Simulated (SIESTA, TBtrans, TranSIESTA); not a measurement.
# Transport through 2 layers of MgO(001) between Fe(100) leads, part 2 of 4

The experiment to be met: epitaxial Fe/MgO/Fe(001) junctions reach 405 % at room temperature with 1.50 nm of MgO and 914 % at 3 K with 2.18 nm (Exceeding 400% tunnel magnetoresistance at room temperature in epitaxial Fe/MgO/Fe(001) junctions (2021), arXiv 2011.08739). How much does the conductance of 2 layers of MgO(001) between Fe(100) leads change when one lead's moments are turned? The current runs along the third cell vector; the first and last atoms are layers of the leads.

SIESTA 5.4.2, TranSIESTA 5.4.2 and TBtrans 5.4.2; PBE, numerical atomic orbitals (SZP), PseudoDojo norm-conserving files converted to PSML; Green functions with half-infinite leads (the session's first sound run).

So far. Step 2 (Bulk run of the lead): SIESTA lists orbital radii in bohr. The longest on the lead's atoms, 6.58 bohr, is 3.48 Å, so two such orbitals overlap up to 6.96 Å; the nearest atoms of layers two apart are 10.11 Å apart. The projectors of the pseudopotentials let the Hamiltonian reach a little farther than the overlap.

### Step 3. Self-consistent junction, 0 V, case parallel

This step: PBE, numerical atomic orbitals (SZP), PseudoDojo norm-conserving files converted to PSML; open system by non-equilibrium Green functions (TranSIESTA 5.4.2).

The scattering region is made self-consistent with the leads attached; the density comes from a contour in the complex plane, and the charge is free to flow in or out.

DEV.fdf reads:

```
SystemLabel DEV
NumberOfAtoms 20
NumberOfSpecies 3
%block ChemicalSpeciesLabel
  1 26 Fe
  2 8 O
  3 12 Mg
%endblock ChemicalSpeciesLabel
LatticeConstant 1.0 Ang
%block LatticeVectors
  2.830000 0.000000 0.000000
  0.000000 2.830000 0.000000
  0.000000 0.000000 27.645000
%endblock LatticeVectors
AtomicCoordinatesFormat Ang
%block AtomicCoordinatesAndAtomicSpecies
  0.000000 0.000000 0.707500 1
  1.415000 1.415000 2.122500 1
  0.000000 0.000000 3.537500 1
  1.415000 1.415000 4.952500 1
  0.000000 0.000000 6.367500 1
  1.415000 1.415000 7.782500 1
  0.000000 0.000000 9.197500 1
  1.415000 1.415000 10.612500 1
  1.415000 1.415000 12.772500 2
  0.000000 0.000000 12.772500 3
  0.000000 0.000000 14.872500 2
  1.415000 1.415000 14.872500 3
  0.000000 0.000000 17.032500 1
  1.415000 1.415000 18.447500 1
  0.000000 0.000000 19.862500 1
  1.415000 1.415000 21.277500 1
  0.000000 0.000000 22.692500 1
  1.415000 1.415000 24.107500 1
  0.000000 0.000000 25.522500 1
  1.415000 1.415000 26.937500 1
%endblock AtomicCoordinatesAndAtomicSpecies
%block DM.InitSpin
  1 2.50
  2 2.50
  3 2.50
  4 2.50
  5 2.50
  6 2.50
  7 2.50
  8 2.50
  13 2.50
  14 2.50
  15 2.50
  16 2.50
  17 2.50
  18 2.50
  19 2.50
  20 2.50
%endblock DM.InitSpin
XC.Functional GGA
XC.Authors PBE
PAO.BasisSize SZP
PAO.EnergyShift 0.01 Ry
PAO.SplitNorm 0.15
Mesh.Cutoff 300 Ry
ElectronicTemperature 300 K
Spin polarized
MaxSCFIterations 200
SCF.MustConverge true
SCF.DM.Tolerance 0.002
SCF.H.Tolerance 0.03 eV
TS.SCF.DM.Tolerance 0.0001
TS.SCF.H.Tolerance 2.205e-04 Ry
SCF.Mixer.Method Pulay
SCF.Mixer.Weight 0.05
SCF.Mixer.History 10
WriteMullikenPop 1
%block kgrid.MonkhorstPack
  10 0 0 0.0
  0 10 0 0.0
  0 0 2 0.0
%endblock kgrid.MonkhorstPack
%block TS.Elecs
  Left
  Right
%endblock TS.Elecs
%block TS.Elec.Left
  HS ELEC.TSHS
  DM-init bulk
  chemical-potential Left
  semi-inf-direction -A3
  electrode-position 1
  bulk true
  Eta 0.0001 eV
  Out-of-core true
  tbt.Out-of-core false
%endblock TS.Elec.Left
%block TS.Elec.Right
  HS ELEC.TSHS
  DM-init bulk
  chemical-potential Right
  semi-inf-direction +A3
  electrode-position end -1
  bulk true
  Eta 0.0001 eV
  Out-of-core true
  tbt.Out-of-core false
%endblock TS.Elec.Right
%block TS.ChemPots
  Left
  Right
%endblock TS.ChemPots
%block TS.ChemPot.Left
  mu V/2
  contour.eq
    begin
      C-Left
      T-Left
    end
%endblock TS.ChemPot.Left
%block TS.Contour.C-Left
  part circle
  from -110.0 eV + V/2 to -10 kT + V/2
  points 40
  method g-legendre
%endblock TS.Contour.C-Left
%block TS.Contour.T-Left
  part tail
  from prev to inf
  points 10
  method g-fermi
%endblock TS.Contour.T-Left
%block TS.ChemPot.Right
  mu -V/2
  contour.eq
    begin
      C-Right
      T-Right
    end
%endblock TS.ChemPot.Right
%block TS.Contour.C-Right
  part circle
  from -110.0 eV - V/2 to -10 kT - V/2
  points 40
  method g-legendre
%endblock TS.Contour.C-Right
%block TS.Contour.T-Right
  part tail
  from prev to inf
  points 10
  method g-fermi
%endblock TS.Contour.T-Right
TS.Elecs.Neglect.Principal true
TS.Contours.Eq.Pole 2.5 eV
%block TS.Contours.nEq
  neq
%endblock TS.Contours.nEq
%block TS.Contour.nEq.neq
  part line
  from -|V|/2 - 5 kT to |V|/2 + 5 kT
  delta 0.02 eV
  method mid-rule
%endblock TS.Contour.nEq.neq
Diag.ParallelOverK true
SaveElectrostaticPotential true
DM.UseSaveDM true
SolutionMethod transiesta
TS.Voltage 0 eV
TS.SCF.dQ.Converge false
TS.Contours.nEq.Eta 0.005 eV
```

Command:

```sh
OMP_NUM_THREADS=1 mpirun -n 4 siesta DEV.fdf > parallel.scf0.out
```

The log of the run:

```text
[set-up: chosen lines alone; mixer, timer, moment and ruler lines and repeats of a warning are left out throughout]
                           *  WELCOME TO SIESTA  *
reinit: Reading from file DEV.fdf
reinit: System Label: DEV
Semicore shell(s) with  8 electrons included in the valence for Fe
Semicore shell(s) with  8 electrons included in the valence for Mg
# WARNING: This information might be incomplete!
siesta: System type = bulk
initatomlists: Number of atoms, orbitals, and projectors:     20   242   330
redata: Spin configuration                          = collinear
redata: Mesh Cutoff                                 =   300.0000 Ry
redata: Max. number of SCF Iter                     =      200
Total number of electrons:   288.000000
siesta: k-grid: Number of k-points = 116
Electrode: Left has very few k-points in the semi-infinite direction, at least 20 is recommended.
ts: Voltage                                         =    0.0000 Volts
ts: Electronic temperature                          =  300.000000 K
ts: Solution method                                 =    BTD
ts:           >> Electrodes <<
ts: >> Left
ts:   Semi-infinite direction for electrode         = negative wrt. E3
ts:   Chemical shift                                =    0.000000 eV
ts:   Electronic temperature                        =  300.000000 K
ts:   Bulk H, S in electrode region                 =    T
ts: >> Right
ts:   Semi-infinite direction for electrode         = positive wrt. E3
ts:   Chemical shift                                =    0.000000 eV
ts:   Electronic temperature                        =  300.000000 K
ts:   Bulk H, S in electrode region                 =    T
ts:            >> Residual contour <<
ts:    Number of poles                              =   16
ts:          >> Equilibrium contour <<
 Left principal cell is perfect!
 Right principal cell is perfect!
Attempting to read DM, EDM from TSDE file... Failed...
Attempting to read DM from file... Failed...
transiesta: Initialization run using siesta
InitMesh: MESH = 30 x 30 x 300 = 270000
InitMesh: Mesh cutoff (required, used) =   300.000   310.579 Ry
[...]
iscf     Eharris(eV)        E_KS(eV)     FreeEng(eV)     dDmax    Ef(eV) dHmax(eV)
   scf:    1   -58507.966837   -58643.337710   -58643.372775  0.897797 -2.087447 62.472387
   scf:    2   -53111.113662   -56904.726402   -56904.777683  0.461033 -3.168901628.983436
   scf:    3   -59027.302710   -58596.477778   -58596.523909  0.312427 -2.404219107.486341
   scf:    4   -58680.005368   -58646.185442   -58646.243867  0.077623 -2.412986 57.941763
   scf:    5   -58683.824967   -58672.683834   -58672.734811  0.077054 -3.147786  9.449314
   scf:    6   -58664.449229   -58672.010019   -58672.054355  0.026447 -3.288462 32.904518
   scf:    7   -58673.394517   -58672.886927   -58672.929313  0.016880 -3.544507 34.993120
   scf:    8   -58662.916815   -58674.315718   -58674.368194  0.077810 -4.186278 19.224903
   scf:    9   -58677.766709   -58678.126843   -58678.173265  0.055303 -4.380776  3.989083
   scf:   10   -58678.270337   -58678.277983   -58678.324155  0.006306 -4.387038  2.273306
   scf:   11   -58678.111639   -58678.249832   -58678.296904  0.007660 -4.395309  3.578847
   scf:   12   -58678.297802   -58678.299017   -58678.345397  0.007239 -4.387539  0.971519
[... 38 further cycles ...]
ts-scf:   27   -75294.826237   -75294.620197   -75294.620197  0.000364 -4.334739  0.111073
ts-q:         D        E1        C1        E2        C2         dQ    Qup-Qdn
ts-q:    95.606    95.568     0.414    95.568     0.414  0.138E-02  0.371E+02
ts-scf:   28   -75294.499137   -75294.560680   -75294.560680  0.000286 -4.334739  0.021429
ts-q:    95.607    95.568     0.413    95.568     0.413  0.975E-04  0.371E+02
ts-scf:   29   -75294.523293   -75294.542337   -75294.542337  0.000275 -4.334739  0.013360
ts-q:    95.607    95.568     0.413    95.568     0.413  0.651E-03  0.371E+02
ts-scf:   30   -75294.562358   -75294.552199   -75294.552199  0.000091 -4.334739  0.004862
ts-q:    95.606    95.568     0.414    95.568     0.414  0.169E-02  0.371E+02
ts-scf:   31   -75294.602386   -75294.577018   -75294.577018  0.000339 -4.334739  0.029359
ts-q:    95.607    95.568     0.413    95.568     0.413  0.467E-03  0.371E+02
ts-scf:   32   -75294.537869   -75294.557774   -75294.557774  0.000306 -4.334739  0.004713
ts-q:    95.608    95.568     0.412    95.568     0.412  0.361E-03  0.371E+02
ts-scf:   33   -75294.549049   -75294.553440   -75294.553440  0.000126 -4.334739  0.006992
ts-q:    95.609    95.568     0.412    95.568     0.412  0.809E-03  0.371E+02
ts-scf:   34   -75294.566732   -75294.559965   -75294.559965  0.000152 -4.334739  0.006708
ts-q:    95.610    95.568     0.412    95.568     0.412  0.328E-03  0.371E+02
ts-scf:   35   -75294.540824   -75294.550524   -75294.550524  0.000200 -4.334739  0.006259
ts-q:    95.610    95.568     0.411    95.568     0.411  0.598E-03  0.371E+02
ts-scf:   36   -75294.557224   -75294.553801   -75294.553801  0.000112 -4.334739  0.001967
ts-q:    95.611    95.568     0.411    95.568     0.411  0.556E-03  0.371E+02
ts-scf:   37   -75294.553938   -75294.553881   -75294.553881  0.000100 -4.334739  0.001249
ts-q:    95.611    95.568     0.411    95.568     0.411  0.595E-03  0.371E+02
ts-scf:   38   -75294.556383   -75294.555121   -75294.555121  0.000028 -4.334739  0.001991
SCF Convergence by DM+H criterion
max |DM_out - DM_in|         :     0.0000278099
max |H_out - H_in|      (eV) :     0.0019907171
     Q(TS) - Q(dev)          :     0.0005947775
SCF cycle converged after 38 iterations
[...]
siesta: E_KS(eV) =           -58679.9455
[...]
Max    1.199544    constrained
[...]
Max    1.199544    constrained
[...]
transiesta: Charge distribution, target =    288.00000
Total charge                  [Q]  :    162.54714    125.45346    288.00059
Device                        [D]  :     53.32234     42.28824
Left                          [E1] :    54.21633     41.35127
Left                 / device [C1] :     0.28840      0.12280
Right                         [E2] :    54.21633     41.35127
Right                / device [C2] :     0.28840      0.12280
Other                         [O]  :      0.21532      0.21708
Excess charge                [dQ]  :  5.94778E-04
[...]
siesta: Final energy (eV):
siesta:  Band Struct. =  -10385.833585
siesta:       Kinetic =   27756.213635
siesta:       Hartree =   24165.753315
siesta:         Edftu =       0.000000
siesta:       Eso     =       0.000000
siesta:    Ext. field =       0.000000
siesta:         Exch. =   -7976.312233
siesta:         Corr. =    -458.298516
siesta:     Bulk bias =       0.000000
siesta:   Exch.-corr. =   -8434.610749
siesta:  Ion-electron =  -77843.736975
siesta:       Ion-ion =  -24323.564732
siesta:       Ekinion =       0.000000
siesta: D3 dispersion =       0.000000
siesta:         Total =  -58679.945506
ts:         E-dN  =       0.000000
ts:     Band Stru =   -3442.029973
ts:       Kinetic =    8822.311213
ts:      Ion-elec =  -75524.444169
ts:         Total =  -75294.555121
siesta:         Fermi =      -4.334739
siesta: Atomic forces (eV/Ang):
siesta:      1   -0.000000   -0.000000   -0.013063
siesta:      2   -0.000000    0.000000    0.009712
siesta:      3   -0.000000   -0.000000    0.001584
siesta:      4    0.000000    0.000000   -0.001329
siesta:      5    0.000000    0.000000   -0.093633
siesta:      6   -0.000000    0.000000    0.154295
siesta:      7    0.000000   -0.000000    0.167778
siesta:      8   -0.000000   -0.000000   -0.603885
siesta:      9   -0.000000    0.000000    0.234562
siesta:     10    0.000000   -0.000000   -1.199544
siesta:     11   -0.000000    0.000000   -0.234445
siesta:     12    0.000000   -0.000000    1.199396
siesta:     13   -0.000000   -0.000000    0.603904
siesta:     14    0.000000   -0.000000   -0.167809
siesta:     15   -0.000000    0.000000   -0.154271
siesta:     16    0.000000    0.000000    0.093634
siesta:     17    0.000000    0.000000    0.001331
siesta:     18   -0.000000   -0.000000   -0.001579
siesta:     19    0.000000    0.000000   -0.009706
siesta:     20   -0.000000   -0.000000    0.013069
siesta: ----------------------------------------
siesta:    Tot    0.000000   -0.000000   -0.000000
[...]
WARNING: BASIS_ENTHALPY and BASIS_HARRIS_ENTHALPY files are deprecated. They will be removed in future releases.
[...]
Mulliken Atomic Populations:
Atom #   charge [q] valence [e]      Sz [e]  Species
     1     0.000000   16.000000    2.143884  Fe
     2     0.000000   16.000000    2.143884  Fe
     3     0.000010   15.999990    2.143853  Fe
     4    -0.000163   16.000163    2.143241  Fe
     5    -0.001461   16.001461    2.165077  Fe
     6     0.012210   15.987790    2.207046  Fe
     7    -0.103788   16.103788    2.559912  Fe
     8     0.192276   15.807724    3.074179  Fe
     9    -0.637749    6.637749    0.041159  O
    10     0.538365    9.461635   -0.075398  Mg
    11    -0.637749    6.637749    0.041159  O
    12     0.538366    9.461634   -0.075398  Mg
    13     0.192282   15.807718    3.074185  Fe
    14    -0.103788   16.103788    2.559910  Fe
    15     0.012209   15.987791    2.207045  Fe
    16    -0.001461   16.001461    2.165077  Fe
    17    -0.000163   16.000163    2.143241  Fe
    18     0.000010   15.999990    2.143853  Fe
    19    -0.000000   16.000000    2.143884  Fe
    20    -0.000000   16.000000    2.143884  Fe
-------------------------------------------
 Total    -0.000595               37.093680
[...]
Job completed
Job completed
```

Elapsed: 7.9 min, on 4 MPI ranks of Arm Neoverse V1, shared host; peak memory 0.93 GiB.

This step gave:

```
orbitals                         : 242
excess charge of the open region : 5.95e-4 e
```

Mulliken moment by atom:

```
atom  Mulliken moment (μB)
 Fe1                  2.14
 Fe2                  2.14
 Fe3                  2.14
 Fe4                  2.14
 Fe5                  2.17
 Fe6                  2.21
 Fe7                  2.56
 Fe8                  3.07
  O9                  0.04
Mg10                 -0.08
 O11                  0.04
Mg12                 -0.08
Fe13                  3.07
Fe14                  2.56
Fe15                  2.21
Fe16                  2.17
Fe17                  2.14
Fe18                  2.14
Fe19                  2.14
Fe20                  2.14
```

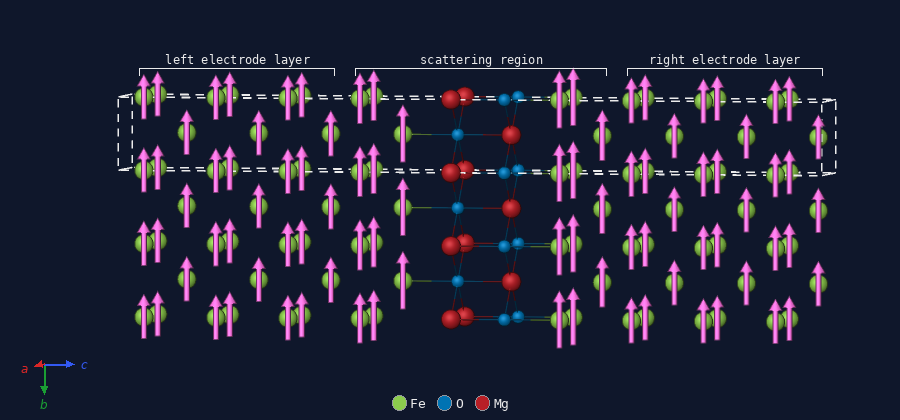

Mulliken moment as arrows, the longest 3.07 μB. Up and down stand for the sign. Arrows give size and sign along the axis of quantisation, drawn up and down the page. 1×3×1 cells are drawn. Some periodic images of atoms are drawn too.

The potential energy less E_F, planar mean oscillates, so the rows of the table below give means over windows of 1.43 Å about each position, cut where the curve ends. Its first 14 maxima inside the range that stand out by 2 % of the span (Å: eV): 1.4: -6.58, 2.9: -6.56, 4.2: -6.53, 5.6: -6.59, 7.1: -6.55, 8.5: -6.63, 9.9: -6.84, 11.6: -2.09, 13.8: -3.38, 16.0: -2.09, 17.8: -6.84, 19.2: -6.63, 20.5: -6.55, 22.0: -6.59. Its first 14 minima: 0.7: -23.1, 2.1: -23.2, 3.5: -23.0, 5.0: -23.1, 6.4: -23.2, 7.7: -23.0, 9.2: -23.2, 10.6: -23.3, 12.8: -22.5, 14.8: -22.5, 17.0: -23.3, 18.4: -23.2, 19.9: -23.0, 21.3: -23.2.

Electrostatic, planar mean. Table of potential energy less E_F, planar mean by z; means over each step:

```csv
z (Å),"potential energy less E_F, planar mean (eV)"
0.71,-13.9
2.15,-13.9
3.58,-13.9
5.01,-13.9
6.44,-13.9
7.87,-13.9
9.30,-14.0
10.73,-13.3
12.16,-9.46
13.59,-7.93
15.02,-13.5
16.45,-9.62
17.88,-14.2
19.31,-14.1
20.74,-14.0
22.17,-14.0
23.60,-14.0
25.03,-14.0
26.46,-14.0
```

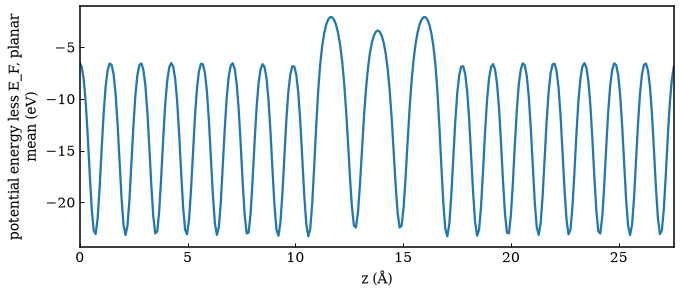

Potential energy less E_F, planar mean against z.

The open region is not held to a fixed charge; it ends 6.0e-4 electron over neutrality, which is small. The largest force on an atom between the electrode layers and over 3 Å from them is 1.2 eV/Å, so this geometry lies well off its minimum at this level.

[end of part 2 of 4]

[Logs are printed without paths, hosts, clocks, repeated set-up lines and the standing remarks that a program may print on its own settings, such as how far it seeks lower states.]

[Hosts, paths, dates, database ids (printed as entryN), source tags and the programs' standing remarks are cut or masked in the printed files.]

[The hand estimate by Mott's formula is printed only where it lies within 25 % of the full integral.]
